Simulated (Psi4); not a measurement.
# A workflow on CH3NS (thioformamide)

Aim: a geometry optimisation (HF-3c/MINIX), then vibrational wavenumbers (HF-3c/MINIX) of CH3NS (thioformamide). 

The results are computed with Psi4 1.11.

**Experimental background.**

**Q: What are the rotational constants in the ground state?**
A: Millimeter-wave absorption of the vapour at room temperature and about 10 Pa gives A₀ = 61754.8024 ± 0.0081, B₀ = 6101.80024 ± 0.00014 and C₀ = 5549.82889 ± 0.00013 MHz for the parent isotopologue [1]. The uncertainties are one standard deviation, and the constants refer to the A-reduction; the S-reduction moves B and C by about 0.03 MHz, far more than their errors [1]. Zero-point motion separates these constants from equilibrium ones by up to roughly 1%, so a calculated geometry needs a vibrational correction before a finer comparison.

**Q: How do isotopic substitution and vibrational excitation change them?**
A: Samples of natural abundance gave A₀, B₀ and C₀ as follows: 61632.104, 5952.38931 and 5424.98705 MHz for ³⁴S; 60002.038, 6085.09318 and 5521.38188 MHz for ¹³C; 61319.746, 5919.64877 and 5395.37815 MHz for ¹⁵N [1]. Their uncertainties are below 0.1 MHz in A₀ and below 0.001 MHz in B₀ and C₀ [1].
For the parent species, A, B and C are 61118.626, 6098.12788 and 5552.46610 MHz in v₁₂ = 1, and 61890.776, 6101.04527 and 5544.50067 MHz in v₉ = 1 [1]. These two states were fitted with Coriolis coupling between them [1], so their constants depend on how that coupling is modelled. The ground-state set is therefore the cleaner test of a computed structure.

**Q: What is known of the dipole moment?**
A: The component along the a axis is 3.99 ± 0.02 D, a value quoted from earlier work, which found the b-component to be weak [1].

**Q: Where are the infrared bands?**
A: In solid argon at 3 K the strongest bands lie at 3519.4, 3402.2, 1597.6, 1432.0, 1287.6 and 393.1 cm⁻¹ [2]. By position, the upper two are the antisymmetric and symmetric NH₂ stretches. All six are observed band positions in a host, not harmonic frequencies of the free molecule.

**Q: Which bands from the same experiments belong to another molecule?**
A: UV irradiation of the matrix produces new bands, assigned to four conformers of the thiolimine tautomer, HN=CH–SH [2]. They should not be set beside a calculation on thioformamide. In the labels below, the first letter gives the S–H orientation and the second the N–H orientation (c for s-cis, t for s-trans).
The CN torsion is placed at 940.0 cm⁻¹ for cc and 912.7 cm⁻¹ for tc [2]. The N–H bend is placed at 1162.2 cm⁻¹ for cc, at 1171.8 and 1173.2 cm⁻¹ for ct, and at 1176.9 cm⁻¹ for tt [2]. Four further bands, at 1346.2 (ct), 1349.3 (cc), 1352.7 (tc) and 1358.0 cm⁻¹ (tt), are described as C–H stretches [2], though their position is that of a C–H bend. The conformers were told apart by their response to the irradiation wavelength and with the help of computed spectra [2], so the closely spaced bands are not an independent check on such calculations.

Sources

[1] "Millimeter- and submillimeter-wave spectroscopy of thioformamide and interstellar search toward Sgr B2(N)" (2020, arXiv:2009.07592)
[2] "Characterization of the Simplest Thiolimine: The Higher Energy Tautomer of Thioformamide" (2021, doi:10.1002/chem.202005188)

The runs below aren't set against these values.

**1. The structure to begin with**

CH3NS has 6 atoms, charge 0, and is taken as a singlet. SMILES: `NC=S`. Geometry: relaxed at PBE0-D4/def2-TZVP. This is one conformer, not always the lowest. The run starts from this shape.

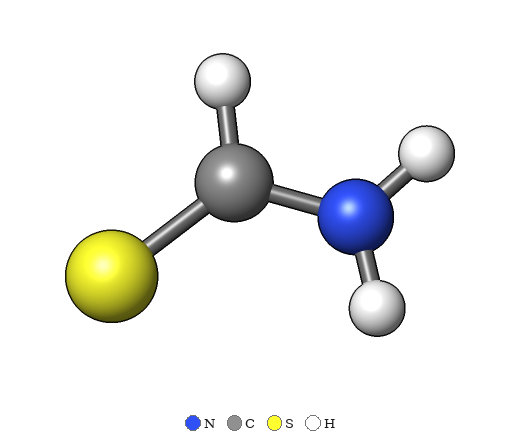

The structure, seen from a chosen angle (nitrogen blue, carbon grey, sulfur yellow, hydrogen white).

**2. A geometry optimisation at HF-3c/MINIX (density fitting) (run 1)**

The input, job.dat:

```
memory 1600 MB

molecule geom {
  0 1
  N     -0.636300    -0.048520    -0.353380
  C      0.513110     0.141070     0.297200
  S      1.569440    -1.020450     0.735440
  H     -0.905950    -0.983900    -0.612500
  H     -1.239950     0.718840    -0.591650
  H      0.699650     1.192950     0.524900
}

set geom_maxiter 60

e, wfn = opt('hf-3c', return_wfn=True)
```

Command:

```console
$ psi4 -i job.dat -o job.out -n 1
```

job.out:

```text
[...]
  Running in c1 symmetry.
[...]
  Nuclear repulsion =   95.091829902267335
[...]
  Multiplicity = 1
[...]
  Nalpha       = 16
  Nbeta        = 16
[...]
    Number of basis functions: 27
[...]
   @DF-RHF iter   1:  -488.89237039579899   -1.18789e+00   1.30403e-02 ADIIS/DIIS
[...]
   @DF-RHF iter   8:  -489.01025464658295   -4.54747e-13   4.24593e-09 DIIS
[...]
    Orbital Energies [Eh]
    ---------------------
    Doubly Occupied:
       1A    -91.183963     2A    -15.473403     3A    -11.293837
       4A     -8.816533     5A     -6.465402     6A     -6.461824
       7A     -6.459974     8A     -1.248250     9A     -0.990456
      10A     -0.812685    11A     -0.730911    12A     -0.635666
      13A     -0.540966    14A     -0.494561    15A     -0.324265
      16A     -0.308838
[...]
  @DF-RHF Final Energy:  -489.01025464658295
   => Energetics <=
    Nuclear Repulsion Energy =             94.2107716835668754
    One-Electron Energy =                -861.8945133948600414
    Two-Electron Energy =                 278.7057216483229354
    Total Energy =                       -489.0102546465829505
[...]
 Multipole Moments:
 ------------------------------------------------------------------------------------
     Multipole            Electronic (a.u.)      Nuclear  (a.u.)        Total (a.u.)
 ------------------------------------------------------------------------------------
 L = 1.  Multiply by 2.5417464519 to convert [e a0] to [Debye]
 Dipole X            :          2.1115904           -3.4981270           -1.3865365
 Dipole Y            :         -1.4234519            2.2909703            0.8675183
 Dipole Z            :          0.9840308           -1.6379206           -0.6538898
 Magnitude           :                                                    1.7614322
[...]
  -Total Gradient:
     Atom            X                  Y                   Z
    ------   -----------------  -----------------  -----------------
       1        0.000121269934    -0.000011894553     0.000004779784
       2       -0.000163234392    -0.000016667963     0.000147871969
       3        0.000048437266    -0.000022814593    -0.000047883194
       4       -0.000014185153    -0.000019001938    -0.000017061287
       5       -0.000035003204     0.000034984901    -0.000021617026
       6        0.000042715558     0.000035394153    -0.000066090248
[...]
    Final optimized geometry and variables:
    Molecular point group: c1
    Full point group: C1
    Geometry (in Angstrom), charge = 0, multiplicity = 1:
    N           -1.405484537902     0.458185041428    -0.713023702087
    C           -0.236057761528     0.649339610021    -0.050753269436
    S            0.822661117186    -0.521931021315     0.386825336798
    H           -1.683634848184    -0.478542983949    -0.977155242072
    H           -2.016487143286     1.226914887628    -0.955260240919
    H           -0.058846614472     1.711520755503     0.172145353784
    Psi4 run time: 0:00:05.87
[...]
```

The script printed:

```text
Optimizer: Optimization complete!
```

Run time: 7.5 s. Hardware: 1 thread of Intel Xeon Platinum 8259CL at 2.50GHz (Skylake/Cascade Lake), shared host; peak memory 0.22 GiB.

Steps, from the record of the run:

| step | energy from the first frame kept (eV) | largest force (eV/Å) |
| --- | --- | --- |
| 0 | 0.0000 | 1.0804 |
| 1 | -0.0217 | 0.1247 |
| 2 | -0.0225 | 0.0280 |
| 3 | -0.0225 | 0.0114 |

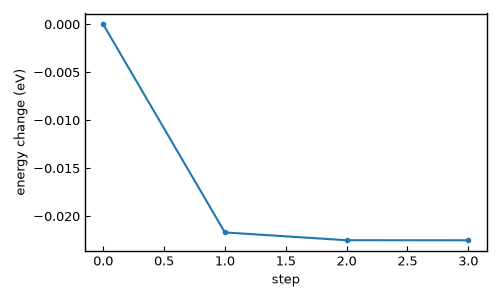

Energy along the run.

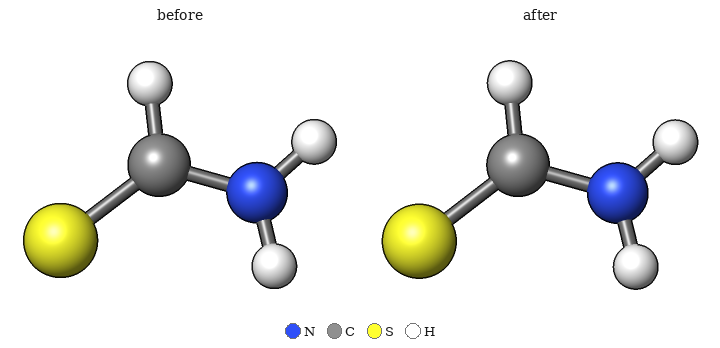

Before and after, at one scale.

After the run. Bond lengths: N1–C2 1.357 Å, C2–S3 1.638 Å, N1–H4 1.012 Å, N1–H5 1.011 Å, C2–H6 1.100 Å. Angles: N1–C2–S3 125.9°, N1–C2–H6 111.9°, S3–C2–H6 122.2°, C2–N1–H4 119.6°, C2–N1–H5 122.0°, H4–N1–H5 118.4°.

**3. Vibrational wavenumbers at HF-3c/MINIX (run 2)**

The input, job.dat:

```
memory 1600 MB

molecule geom {
  N     -0.651896    -0.044734    -0.361426
  C      0.517531     0.146421     0.300844
  S      1.576249    -1.024850     0.738423
  H     -0.930047    -0.981462    -0.625558
  H     -1.262899     0.723996    -0.603663
  H      0.694742     1.208602     0.523743
}

set {
  t 298.15
  rotational_symmetry_number 1
  scf_type pk
}

energy_value, wavefunction = frequency('hf-3c', return_wfn=True)
```

Command:

```console
$ psi4 job.dat job.out -n 1
```

job.out (excerpt; [...] marks lines left out):

```text
[...]
  Running in c1 symmetry.
[...]
  Nuclear repulsion =   94.210775861657382
[...]
  Multiplicity = 1
[...]
  Nalpha       = 16
  Nbeta        = 16
[...]
    Number of basis functions: 27
[...]
   @RHF iter   1:  -488.89293528708737   -1.26344e+00   1.30286e-02 DIIS/ADIIS
[...]
  -Total Gradient:
     Atom            X                  Y                   Z
    ------   -----------------  -----------------  -----------------
       1        0.000111706066     0.000002322440     0.000001320039
       2       -0.000175362160    -0.000022461350     0.000140381100
       3        0.000075256884    -0.000031404715    -0.000034206811
       4       -0.000018462089    -0.000014817020    -0.000018907374
       5       -0.000037123277     0.000030970468    -0.000023254927
       6        0.000043984581     0.000035390178    -0.000065332025
[...]
   @RHF iter  12:  -489.01031632032209   -5.11591e-13   3.61670e-09 DIIS
[...]
  @RHF Final Energy:  -489.01031632032209
   => Energetics <=
    Nuclear Repulsion Energy =             94.2107758616573818
    One-Electron Energy =                -861.8946591138944768
    Two-Electron Energy =                 278.7058015082770339
    Total Energy =                       -489.0103163203220902
[...]
 Multipole Moments:
 ------------------------------------------------------------------------------------
     Multipole            Electronic (a.u.)      Nuclear  (a.u.)        Total (a.u.)
 ------------------------------------------------------------------------------------
 L = 1.  Multiply by 2.5417464519 to convert [e a0] to [Debye]
 Dipole X            :          2.1116685           -3.4981270           -1.3864585
 Dipole Y            :         -1.4235225            2.2909704            0.8674479
[...]
  ==> Harmonic Vibrational Analysis <==
[...]
  Freq [cm^-1]                 456.5892            540.0707            714.0489
[...]
  IR activ [km/mol]             2.8289             174.6068            145.1691
[...]
  Freq [cm^-1]                 951.0613           1091.2167           1258.8269
[...]
  IR activ [km/mol]            29.9593              8.7925             40.5180
[...]
  Freq [cm^-1]                1415.3682           1635.3914           1820.3659
[...]
  IR activ [km/mol]            224.0814            205.1705            139.7179
[...]
  Freq [cm^-1]                3561.0311           3997.1173           4178.6776
[...]
  IR activ [km/mol]            67.0897             412.7621            164.8043
[...]
```

Standard output:

```text
Warning: used thermodynamics relations inappropriate for low-frequency modes: ['456.5892' '540.0707']
```

Run time: 6.3 s. Hardware: 1 thread of Intel Xeon Platinum 8259CL at 2.50GHz (Skylake/Cascade Lake), shared host; peak memory 0.23 GiB.

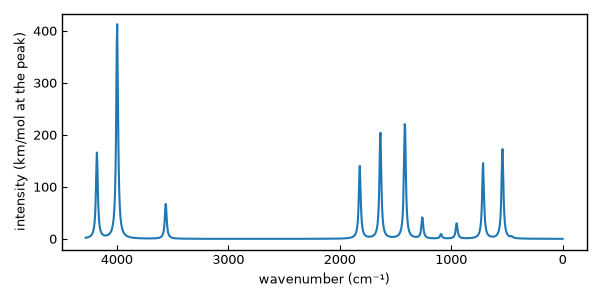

Harmonic infrared spectrum, unscaled, lines broadened by 10 cm⁻¹.

**4. Outcome**

```
                                                                     quantity             value
                                  run 1, HF-3c/MINIX: total energy at the end     -489.01025 Eh
                                            run 1, HF-3c/MINIX: dipole moment            4.48 D
                                              run 1, HF-3c/MINIX: HOMO energy          -8.40 eV
                                              run 1, HF-3c/MINIX: LUMO energy           3.97 eV
                                            run 1, HF-3c/MINIX: HOMO–LUMO gap          12.37 eV
                                             run 2, HF-3c/MINIX: total energy     -489.01032 Eh
                               run 2, HF-3c/MINIX: lowest harmonic wavenumber          457 cm⁻¹
                              run 2, HF-3c/MINIX: highest harmonic wavenumber         4179 cm⁻¹
                                        run 2, HF-3c/MINIX: zero-point energy      129.3 kJ/mol
run 2, HF-3c/MINIX: ideal-gas entropy at 298.15 K (symmetry number 1 as used)  62.7 cal/(mol K)
```

The optimisation (run 1, HF-3c/MINIX) took 4 steps and changed the energy by -0.023 eV. All 12 modes (run 2, HF-3c/MINIX) are real, so the shape is a minimum at this level.
